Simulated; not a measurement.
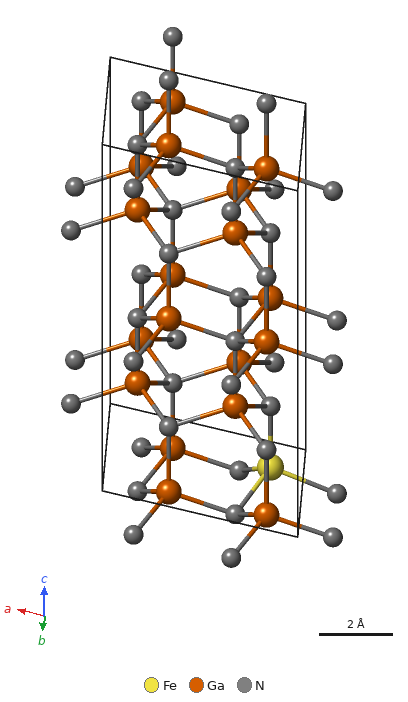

Fig. 1: The structure as given in the input (ball-and-stick view of the cell of the calculation, seen at an oblique angle; bonded neighbours outside the cell are drawn too). An atom can appear more than once, as a periodic image. Near neighbours in the periodic cell (some may lie outside the picture): Fe has 4 N at 1.82 to 1.99 Å; Ga has 4 N at 1.94 to 1.95 Å; N has 1 Fe at 1.82 to 1.99 Å and 3 Ga at 1.94 to 1.95 Å; N has 4 Ga at 1.94 to 1.95 Å.

# Run report: Ga₁₅FeN₁₆ (charge −1), geometry relaxation (part 1 of 4)

System: Ga₁₅FeN₁₆ (defect cell, 32 atoms in the cell, total charge −1).
Method: DFT, PBE, plane-wave PAW, default files, scalar-relativistic, spin-polarised.

The structure derives from an entry of the Crystallography Open Database. It belongs to a series of runs on one base structure; here: Fe on a Ga site, charge -1, ions relaxed. Figures and captions count atoms from 1; the log counts them from 0 in places.

## Input
```yaml
crystal:
  lattice:
    - [6.36, 0.0, 0.0]
    - [-3.18, 5.507921568, 0.0]
    - [0.0, 0.0, 10.332]
  atoms:
    - { symbol: Fe, position: [0.1666666666, 0.3333333334, 0.0116144019], spin: 4.0 }
    - { symbol: Ga, position: [0.1666666666, 0.3333333334, 0.5] }
    - { symbol: Ga, position: [0.1666666666, 0.8333333334, 0.0] }
    - { symbol: Ga, position: [0.1666666666, 0.8333333334, 0.5] }
    - { symbol: Ga, position: [0.6666666666, 0.3333333334, 0.0] }
    - { symbol: Ga, position: [0.6666666666, 0.3333333334, 0.5] }
    - { symbol: Ga, position: [0.6666666666, 0.8333333334, 0.0] }
    - { symbol: Ga, position: [0.6666666666, 0.8333333334, 0.5] }
    - { symbol: Ga, position: [0.3333333334, 0.1666666666, 0.25] }
    - { symbol: Ga, position: [0.3333333334, 0.1666666666, 0.75] }
    - { symbol: Ga, position: [0.3333333334, 0.6666666666, 0.25] }
    - { symbol: Ga, position: [0.3333333334, 0.6666666666, 0.75] }
    - { symbol: Ga, position: [0.8333333334, 0.1666666666, 0.25] }
    - { symbol: Ga, position: [0.8333333334, 0.1666666666, 0.75] }
    - { symbol: Ga, position: [0.8333333334, 0.6666666666, 0.25] }
    - { symbol: Ga, position: [0.8333333334, 0.6666666666, 0.75] }
    - { symbol: "N", position: [0.1666666666, 0.3333333334, 0.1875] }
    - { symbol: "N", position: [0.1666666666, 0.3333333334, 0.6875] }
    - { symbol: "N", position: [0.1666666666, 0.8333333334, 0.1875] }
    - { symbol: "N", position: [0.1666666666, 0.8333333334, 0.6875] }
    - { symbol: "N", position: [0.6666666666, 0.3333333334, 0.1875] }
    - { symbol: "N", position: [0.6666666666, 0.3333333334, 0.6875] }
    - { symbol: "N", position: [0.6666666666, 0.8333333334, 0.1875] }
    - { symbol: "N", position: [0.6666666666, 0.8333333334, 0.6875] }
    - { symbol: "N", position: [0.3333333334, 0.1666666666, 0.4375] }
    - { symbol: "N", position: [0.3333333334, 0.1666666666, 0.9375] }
    - { symbol: "N", position: [0.3333333334, 0.6666666666, 0.4375] }
    - { symbol: "N", position: [0.3333333334, 0.6666666666, 0.9375] }
    - { symbol: "N", position: [0.8333333334, 0.1666666666, 0.4375] }
    - { symbol: "N", position: [0.8333333334, 0.1666666666, 0.9375] }
    - { symbol: "N", position: [0.8333333334, 0.6666666666, 0.4375] }
    - { symbol: "N", position: [0.8333333334, 0.6666666666, 0.9375] }
magnetization:
  spin_polarized: true
total_charge: -1
kpoints:
  mp_grid: { grid: [4, 4, 2] }
scf:
  occupations: { method: fermi_dirac, width: 0.01 }
hamiltonian:
  xc: pbe
  pseudopotentials: { kind: paw }
output:
  forces: true
  stress: true
  populations: true
  efg:
    quadrupole_moments_barn: { Fe: 0.16, Ga: 0.107, "N": 0.02044 }
    contact_densities: true
relax:
  f_tol: 0.03
  max_steps: 40
```

Machine: 4 threads of Arm Neoverse V1, 24 GiB of memory available, shared host.

Launched with:
```bash
dft run input.yaml --threads 4 --pin off --max-ram 10240MiB --backend cpu --events-out ev --progress --plain --runs-dir out
```

## The program's output
```
Warning: output.stress: scf.convergence.dr2_threshold = 1e-7 eV (the SCF's general default) is looser than the 3.2e-9 eV advised for a printed stress (1e-10 eV for each atom of the cell: 32). What an SCF threshold leaves in a stress goes as its square root, and in the free energy as the threshold itself, and one threshold admits the most on a small cell: of the crystals measured, under no hybrid functional and no lock of the moments, on runs that ended without the residual-converged pass, on stresses that held no estimate of that error, the worst erred by over 100 MPa in a component at 1e-7 eV an atom and by under 5 at 1e-10. Every solve of this run answers to scf.convergence.dr2_threshold, and the tensor of one is reported: a single SCF on the reported geometry and on this run's grids (its basis.xc_grid and basis.ecutrho_ratio typed), with scf.convergence.dr2_threshold at 3.2e-9 eV or tighter, prints it and tightens no other solve. Else set scf.convergence.dr2_threshold to 3.2e-9 eV or tighter. The threshold is an SCF's pass mark: one that does not reach it within its budget of iterations ends unconverged, or closes short of it on a stop that the run arms, and scf.convergence.dr2_threshold's page says what that costs each kind of run
Engine: dft, aarch64-unknown-linux-gnu
Pseudopotentials: kind: paw
Pseudopotential: Fe, paw, valence charge 16, recommended cutoff 420 eV (normal), Fe.paw
Pseudopotential: Ga, paw, valence charge 13, recommended cutoff 420 eV (normal), Ga.paw
Pseudopotential: N, paw, valence charge 5, recommended cutoff 420 eV (normal), N.paw
Functional definition: PBE
  parameter kappa = 0.804
  parameter beta = 0.06672455060314922
  exchange = pbe_x(kappa = kappa, mu = beta*pi^2/3)
  correlation = pbe_c(beta = beta)
Crystal: 32 atoms, lattice volume = 361.934 Å³
Basis set: ecut = 420 eV, 7067 PW (Γ), exchange–correlation on 90×90×144 points (8 copies of the dense FFT grid, shifted against one another)
Bands: 180, of which v1, the nominal top of the filled ones, is band 146 counted from 1 (145 counted from 0)
Symmetry: 6 space group operations
Space group: P3m1 (ITA 156), of the structure as read, at distance tolerance 7.1e-5 Å
Magnetic group: BNS 156.49 (UNI 1279), of the structure as read, at distance tolerance 7.1e-5 Å
k-points: 8 of 32 (time reversal used)
Non-local potential: Fe, projectors of the file, l = 0: 3, l = 1: 2, l = 2: 3, l = 3: 1
Non-local potential: Ga, projectors of the file, l = 0: 2, l = 1: 2, l = 2: 3, l = 3: 1
Non-local potential: N, projectors of the file, l = 0: 2, l = 1: 2, l = 2: 1
PAW form: soft (Blöchl's): semilocal exchange-correlation on the pseudo side does not see the compensation charge
PAW one-centre angular grid: Fe, 590 points (default); XC on 64 Gauss nodes
PAW one-centre angular grid: Ga, 590 points (default); XC on 64 Gauss nodes
PAW one-centre angular grid: N, 110 points (default); XC on 64 Gauss nodes
Initial density: superposition of atomic densities (chi_scale 0.1, normalization cell, long waves kept (reshape's long-wave potential 0.05 eV rms))
Starting moments: Σ|m| = 4 μB on 1 of 32 sites
Initial wavefunctions: pseudopotential atomic-orbital guess
Functional: x = pbe(κ = 0.804, μ = 0.2195149727645171), c = pbe(β = 0.06672455060314922)
SCF iter   1: F=—  HF=-67378.676331 eV  |F-HF|=—  |Δ(HF+E_count)|=         —  Δρ=5.02e-2 (↑5.02e-2 ↓4.93e-2)  dr2=3.91e1  dr2_m=8.05e-2  M=4.063 μB ∫|m|=4.133 μB  β_m=0.30  ethr=3.10e-3  ⟨swp⟩=6.0  Hψ=9638  notcnv=0  defer=34
Mixer restart at iter 1: flushing history
preconditioner: auto → Kerker (q_TF=auto, 2.632 Å⁻¹)  [metal: Δε(μ)=0.004 eV  Ē_g=16.214 eV  σ=0.010 eV  W_gap=0.10  n_scr=110 (ndim 8)  ℏωp=32.9 eV  f_vac=0.000  D(μ)=15.03/eV (n_scr^D=134)]
spin=Collinear: Kerker preconditioning applied to the charge; magnetization (m = ρ↑ − ρ↓) channel mixes plain (no charge-response kernel on spin).
SCF iter   2: F=—  HF=-67372.368837 eV  |F-HF|=—  |Δ(HF+E_count)|=    6.31e0  Δρ=3.12e-2 (↑3.09e-2 ↓3.12e-2)  dr2=1.53e1  dr2_m=6.69e-2  M=4.063 μB ∫|m|=4.081 μB  β_m=0.51  ethr=3.10e-3  ⟨swp⟩=2.0  Hψ=4066  notcnv=0  defer=430
preconditioner: auto → Resta (q_TF=auto, 2.632 Å⁻¹)  ε∞=5.1  [insulator: Δε(μ)=0.066 eV  Ē_g=16.275 eV  σ=0.010 eV  W_gap=0.57  n_scr=110 (ndim 8)  ℏωp=32.9 eV  f_vac=0.000  D(μ)=9.88/eV (n_scr^D=66)  ε∞_Penn≈5.1]
spin=Collinear: Resta preconditioning applied to the charge; magnetization (m = ρ↑ − ρ↓) channel mixes plain (no charge-response kernel on spin).
SCF iter   3: F=—  HF=-67369.664393 eV  |F-HF|=—  |Δ(HF+E_count)|=    2.70e0  Δρ=1.12e-2 (↑1.12e-2 ↓1.07e-2)  dr2=1.20e0  dr2_m=5.41e-2  M=4.063 μB ∫|m|=4.081 μB  β_m=0.74  ethr=3.10e-3  ⟨swp⟩=2.5  Hψ=3842  notcnv=0  defer=430
SCF iter   4: F=—  HF=-67369.671750 eV  |F-HF|=—  |Δ(HF+E_count)|=   7.36e-3  Δρ=4.94e-3 (↑4.84e-3 ↓4.94e-3)  dr2=3.31e-1  dr2_m=1.14e-3  M=4.063 μB ∫|m|=4.082 μB  β_m=0.61  ethr=4.12e-4  ⟨swp⟩=2.6  Hψ=5796  notcnv=0  defer=434
SCF iter   5: F=—  HF=-67369.574391 eV  |F-HF|=—  |Δ(HF+E_count)|=   9.74e-2  Δρ=2.25e-3 (↑2.25e-3 ↓1.84e-3)  dr2=4.22e-2  dr2_m=7.88e-4  M=4.063 μB ∫|m|=4.097 μB  β_m=0.74  ethr=1.13e-4  ⟨swp⟩=2.6  Hψ=5378  notcnv=0  defer=435
SCF iter   6: F=—  HF=-67369.596665 eV  |F-HF|=—  |Δ(HF+E_count)|=         —  Δρ=9.13e-4 (↑8.60e-4 ↓9.13e-4)  dr2=5.57e-3  dr2_m=5.20e-4  M=4.063 μB ∫|m|=4.099 μB  β_m=0.74  ethr=1.45e-5  ⟨swp⟩=2.7  Hψ=5820  notcnv=0  defer=429
SCF iter   7: F=—  HF=-67369.597997 eV  |F-HF|=—  |Δ(HF+E_count)|=   1.33e-3  Δρ=3.88e-4 (↑2.27e-4 ↓3.88e-4)  dr2=1.54e-3  dr2_m=7.82e-5  M=4.063 μB ∫|m|=4.100 μB  β_m=0.72  ethr=1.91e-6  ⟨swp⟩=2.0  Hψ=5291  notcnv=0  defer=429
SCF iter   8: F=—  HF=-67369.598033 eV  |F-HF|=—  |Δ(HF+E_count)|=   3.62e-5  Δρ=2.36e-4 (↑2.36e-4 ↓1.58e-4)  dr2=3.37e-4  dr2_m=1.24e-5  M=4.063 μB ∫|m|=4.099 μB  β_m=0.71  ethr=5.28e-7  ⟨swp⟩=2.0  Hψ=5330  notcnv=0  defer=429
SCF iter   9: F=—  HF=-67369.598207 eV  |F-HF|=—  |Δ(HF+E_count)|=   1.74e-4  Δρ=1.54e-4 (↑1.54e-4 ↓1.21e-4)  dr2=2.19e-4  dr2_m=1.79e-6  M=4.063 μB ∫|m|=4.099 μB  β_m=0.86  ethr=1.16e-7  ⟨swp⟩=3.0  Hψ=5306  notcnv=0  defer=429
SCF iter  10: F=—  HF=-67369.598247 eV  |F-HF|=—  |Δ(HF+E_count)|=   3.96e-5  Δρ=3.78e-5 (↑3.78e-5 ↓2.68e-5)  dr2=1.10e-5  dr2_m=4.13e-7  M=4.063 μB ∫|m|=4.099 μB  β_m=0.75  ethr=7.51e-8  ⟨swp⟩=2.0  Hψ=5254  notcnv=0  defer=429
SCF iter  11: F=-67369.598249 eV  HF=-67369.598250 eV  |F-HF|=8.01e-7  |Δ(HF+E_count)|=   3.19e-6  Δρ=1.56e-5 (↑7.04e-6 ↓1.56e-5)  dr2=1.98e-6  dr2_m=1.22e-7  M=4.063 μB ∫|m|=4.099 μB  ethr=3.75e-9  ⟨swp⟩=1.0  Hψ=8166  notcnv=0
SCF 1 converged in 11 iterations: F = -67369.598249 eV  dr2 = 1.98e-6
  greatest PAW one-centre occupation: 1.004 electrons in one spin orbital (limit 2), on the Fe atom at site 0 (counted from 0), in its partial waves of l = 1
relax step   1: F+E_penalty+E_count = -67369.59824927 eV  Δ(F+E_penalty+E_count) = +0.000e0 eV  max|allowed force component| = 2.888e0 eV/Å  Δτ_max = 0.0000 Å  (11 SCF iters, dr2 threshold 2.25e-5 eV, accepted)
Initial density: handed on by an earlier stage of this run
Starting moments: Σ|m| = 4 μB on 1 of 32 sites; this step starts from the density that it was given
Initial wavefunctions: those handed on with the density
iter 1 solved again at ethr=5.62e-6 eV; its pass at ethr=3.10e-3 eV (dr2=1.64e-2 eV) is discarded
SCF iter   1: F=—  HF=-67369.795520 eV  |F-HF|=—  |Δ(HF+E_count)|=         —  Δρ=1.89e-3 (↑1.61e-3 ↓1.89e-3)  dr2=1.67e-2  dr2_m=2.84e-3  M=4.063 μB ∫|m|=4.085 μB  β_m=0.65  ethr=5.62e-6  ⟨swp⟩=2.1  Hψ=8711  notcnv=0  defer=432
preconditioner: auto → Resta (q_TF=auto, 2.632 Å⁻¹)  ε∞=5.1  [insulator: Δε(μ)=0.077 eV  Ē_g=16.289 eV  σ=0.010 eV  W_gap=0.64  n_scr=110 (ndim 8)  ℏωp=32.9 eV  f_vac=0.006  D(μ)=8.73/eV (n_scr^D=54)  ε∞_Penn≈5.1]
spin=Collinear: Resta preconditioning applied to the charge; magnetization (m = ρ↑ − ρ↓) channel mixes plain (no charge-response kernel on spin).
SCF iter   2: F=—  HF=-67369.796499 eV  |F-HF|=—  |Δ(HF+E_count)|=   9.79e-4  Δρ=7.55e-4 (↑7.55e-4 ↓7.32e-4)  dr2=3.11e-3  dr2_m=4.81e-4  M=4.063 μB ∫|m|=4.084 μB  β_m=0.53  ethr=5.62e-6  ⟨swp⟩=2.5  Hψ=5354  notcnv=0  defer=436
SCF iter   3: F=—  HF=-67369.797970 eV  |F-HF|=—  |Δ(HF+E_count)|=   1.47e-3  Δρ=3.98e-4 (↑3.03e-4 ↓3.98e-4)  dr2=7.39e-4  dr2_m=1.46e-4  M=4.063 μB ∫|m|=4.084 μB  β_m=0.61  ethr=1.06e-6  ⟨swp⟩=2.5  Hψ=5350  notcnv=0  defer=436
SCF iter   4: F=—  HF=-67369.798706 eV  |F-HF|=—  |Δ(HF+E_count)|=   7.36e-4  Δρ=1.81e-4 (↑6.66e-5 ↓1.81e-4)  dr2=2.44e-4  dr2_m=2.46e-5  M=4.063 μB ∫|m|=4.084 μB  β_m=0.81  ethr=2.53e-7  ⟨swp⟩=2.0  Hψ=5336  notcnv=0  defer=436
SCF iter   5: F=—  HF=-67369.798937 eV  |F-HF|=—  |Δ(HF+E_count)|=   2.32e-4  Δρ=7.87e-5 (↑7.87e-5 ↓4.34e-5)  dr2=2.95e-5  dr2_m=5.41e-6  M=4.062 μB ∫|m|=4.084 μB  β_m=0.88  ethr=8.35e-8  ⟨swp⟩=2.9  Hψ=5281  notcnv=0  defer=436
SCF iter   6: F=-67369.798898 eV  HF=-67369.798937 eV  |F-HF|=3.93e-5  |Δ(HF+E_count)|=   2.05e-9  Δρ=6.61e-5 (↑5.24e-5 ↓6.61e-5)  dr2=4.49e-5  dr2_m=4.72e-7  M=4.063 μB ∫|m|=4.084 μB  ethr=1.01e-8  ⟨swp⟩=1.0  Hψ=8496  notcnv=0
SCF 2 converged in 6 iterations: F = -67369.798898 eV  dr2 = 4.49e-5
[... from here on the iterations of each SCF are left out, up to the last one ...]
relax step   2: F+E_penalty+E_count = -67369.79889803 eV  Δ(F+E_penalty+E_count) = -2.006e-1 eV  max|allowed force component| = 1.765e0 eV/Å  Δτ_max = 0.0303 Å  (6 SCF iters, dr2 threshold 1.00e-4 eV, accepted)
preconditioner: auto → Resta (q_TF=auto, 2.632 Å⁻¹)  ε∞=5.1  [insulator: Δε(μ)=0.072 eV  Ē_g=16.283 eV  σ=0.010 eV  W_gap=0.66  n_scr=110 (ndim 8)  ℏωp=32.9 eV  f_vac=0.007  D(μ)=9.05/eV (n_scr^D=54)  ε∞_Penn≈5.1]
spin=Collinear: Resta preconditioning applied to the charge; magnetization (m = ρ↑ − ρ↓) channel mixes plain (no charge-response kernel on spin).
SCF 3 converged in 7 iterations: F = -67369.915940 eV  dr2 = 8.09e-6
relax step   3: F+E_penalty+E_count = -67369.91593964 eV  Δ(F+E_penalty+E_count) = -1.170e-1 eV  max|allowed force component| = 2.473e-1 eV/Å  Δτ_max = 0.0584 Å  (7 SCF iters, dr2 threshold 1.00e-4 eV, accepted)
preconditioner: auto → Resta (q_TF=auto, 2.632 Å⁻¹)  ε∞=5.1  [insulator: Δε(μ)=0.078 eV  Ē_g=16.284 eV  σ=0.010 eV  W_gap=0.67  n_scr=110 (ndim 8)  ℏωp=32.9 eV  f_vac=0.007  D(μ)=9.40/eV (n_scr^D=66)  ε∞_Penn≈5.1]
spin=Collinear: Resta preconditioning applied to the charge; magnetization (m = ρ↑ − ρ↓) channel mixes plain (no charge-response kernel on spin).
SCF 4 converged in 6 iterations: F = -67369.918924 eV  dr2 = 3.72e-7
relax step   4: F+E_penalty+E_count = -67369.91892368 eV  Δ(F+E_penalty+E_count) = -2.984e-3 eV  max|allowed force component| = 8.389e-2 eV/Å  Δτ_max = 0.0239 Å  (6 SCF iters, dr2 threshold 3.82e-6 eV, accepted)
SCF iter   1: F=—  HF=-67369.920447 eV  |F-HF|=—  |Δ(HF+E_count)|=         —  Δρ=3.09e-4 (↑2.38e-4 ↓3.09e-4)  dr2=4.60e-4  dr2_m=9.77e-5  M=4.063 μB ∫|m|=4.084 μB  β_m=0.65  ethr=1.51e-6  ⟨swp⟩=3.0  Hψ=5956  notcnv=0  defer=436
preconditioner: auto → Resta (q_TF=auto, 2.632 Å⁻¹)  ε∞=5.1  [insulator: Δε(μ)=0.078 eV  Ē_g=16.283 eV  σ=0.010 eV  W_gap=0.68  n_scr=110 (ndim 8)  ℏωp=32.9 eV  f_vac=0.007  D(μ)=9.51/eV (n_scr^D=66)  ε∞_Penn≈5.1]
spin=Collinear: Resta preconditioning applied to the charge; magnetization (m = ρ↑ − ρ↓) channel mixes plain (no charge-response kernel on spin).
SCF iter   2: F=—  HF=-67369.920446 eV  |F-HF|=—  |Δ(HF+E_count)|=   1.58e-6  Δρ=1.27e-4 (↑9.15e-5 ↓1.27e-4)  dr2=7.00e-5  dr2_m=1.54e-5  M=4.063 μB ∫|m|=4.084 μB  β_m=0.64  ethr=1.57e-7  ⟨swp⟩=2.0  Hψ=5661  notcnv=0  defer=436
SCF iter   3: F=—  HF=-67369.920454 eV  |F-HF|=—  |Δ(HF+E_count)|=   8.70e-6  Δρ=3.03e-5 (↑2.50e-5 ↓3.03e-5)  dr2=8.31e-6  dr2_m=6.02e-7  M=4.062 μB ∫|m|=4.084 μB  β_m=0.63  ethr=2.40e-8  ⟨swp⟩=2.0  Hψ=5222  notcnv=0  defer=436
SCF iter   4: F=—  HF=-67369.920453 eV  |F-HF|=—  |Δ(HF+E_count)|=   1.02e-6  Δρ=1.29e-5 (↑8.84e-6 ↓1.29e-5)  dr2=1.67e-6  dr2_m=9.25e-8  M=4.063 μB ∫|m|=4.084 μB  β_m=0.74  ethr=2.85e-9  ⟨swp⟩=2.0  Hψ=5222  notcnv=0  defer=436
SCF iter   5: F=—  HF=-67369.920453 eV  |F-HF|=—  |Δ(HF+E_count)|=   1.21e-8  Δρ=5.72e-6 (↑5.72e-6 ↓4.60e-6)  dr2=2.99e-7  dr2_m=1.85e-8  M=4.063 μB ∫|m|=4.084 μB  β_m=0.71  ethr=5.73e-10  ⟨swp⟩=2.0  Hψ=5222  notcnv=0  defer=436
SCF iter   6: F=-67369.920453 eV  HF=-67369.920453 eV  |F-HF|=8.47e-9  |Δ(HF+E_count)|=   5.15e-8  Δρ=1.65e-6 (↑1.32e-6 ↓1.65e-6)  dr2=3.56e-8  dr2_m=5.34e-10  M=4.063 μB ∫|m|=4.084 μB  ethr=3.42e-11  ⟨swp⟩=2.0  Hψ=9040  notcnv=0
SCF 5 converged in 6 iterations: F = -67369.920453 eV  dr2 = 3.56e-8
relax step   5: F+E_penalty+E_count = -67369.92045334 eV  Δ(F+E_penalty+E_count) = -1.530e-3 eV  max|allowed force component| = 1.364e-2 eV/Å  Δτ_max = 0.0056 Å  (6 SCF iters, accepted)
```

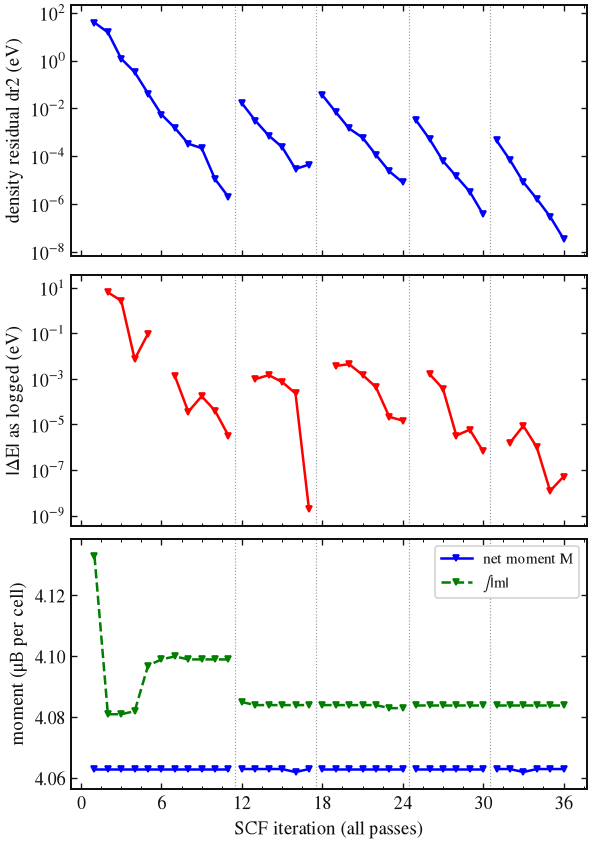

Fig. 2: Convergence of the self-consistent field: density residual dr2, size of the energy change and magnetic moment against the SCF iteration. The dotted lines part the SCF passes of the relaxation: geometry steps, rejected trials and re-solves on a re-selected basis. The 5 passes take 6 to 11 iterations each, 36 in all. The net moment stays at 4.1 μB per cell.

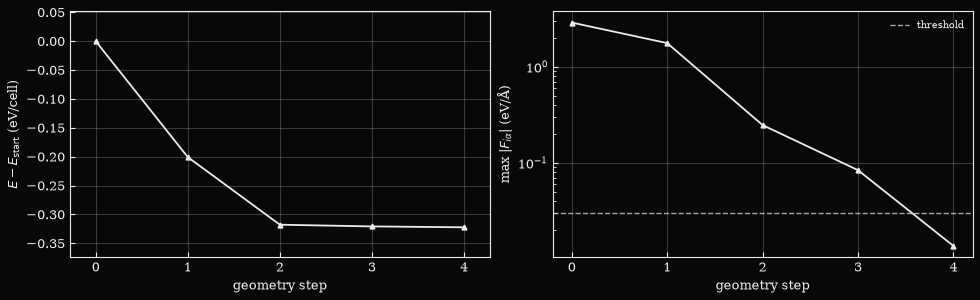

Fig. 3: Progress of the relaxation, step by step (the first geometry is step 0 here and step 1 in the log).

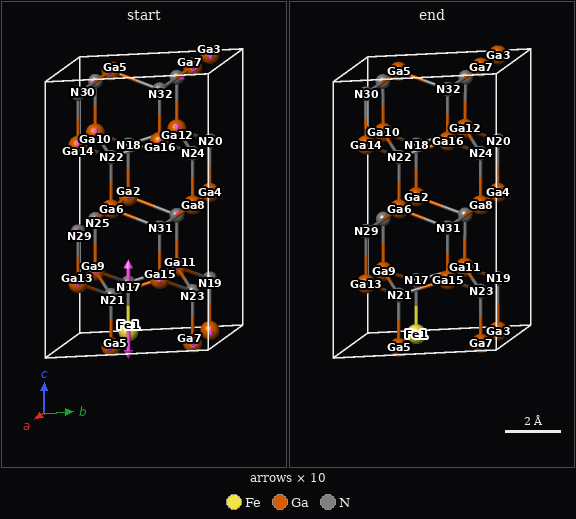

Fig. 4: Before (left) and after (right) the relaxation, at one scale (ball-and-stick view of the cell of the calculation, seen slightly off an axis). The pink arrows give the displacements, magnified 10 times. The energy falls by 0.322 eV per cell of the calculation in 4 geometry steps. Largest force component: 2.9 eV/Å at the start, 0.014 eV/Å at the end. Fe1 moves most: 0.10 Å. By element the largest moves are Fe 0.10 Å, N 0.09 Å, Ga 0.02 Å. The cell doesn't change. Among the contacts that change: Fe1–N17 1.817 → 2.008 Å, Ga11–N17 1.946 → 1.909 Å, Ga10–N26 1.937 → 1.912 Å, Ga11–N27 1.937 → 1.963 Å. Among the angles that change: Fe1–N26–Ga10 112.6° → 108.9°, N26–Fe1–N28 106.1° → 109.2°, N17–Fe1–N26 112.6° → 109.7°. (Atoms are counted from 1 in the order of the input.)

```
NSCF: frozen V_eff on 8 k-points
the band table was solved once a step of the walk had ended and its energy, with any forces and stress, was formed, with the checks that follow a solve (11734 applications of the Hamiltonian). They found nothing against the state; the energy, forces and stress were not computed again (output.eigenvalues in the input reference)
SCF converged after 6 iterations
Magnetization: 4.0625 μB (148.0312 up, 143.9687 down)
Absolute magnetization: 4.0842 μB (∫|ρ↑−ρ↓|, with the PAW one-centre terms)
Spin contamination: 0.0232 ħ² per cell (⟨S²⟩ above its minimum at these occupations)
```

Run time: the run behind this (32 atoms in its input) took 2.9 min on 4 threads of Arm Neoverse V1. The machine was shared with other jobs. The program was a development build.
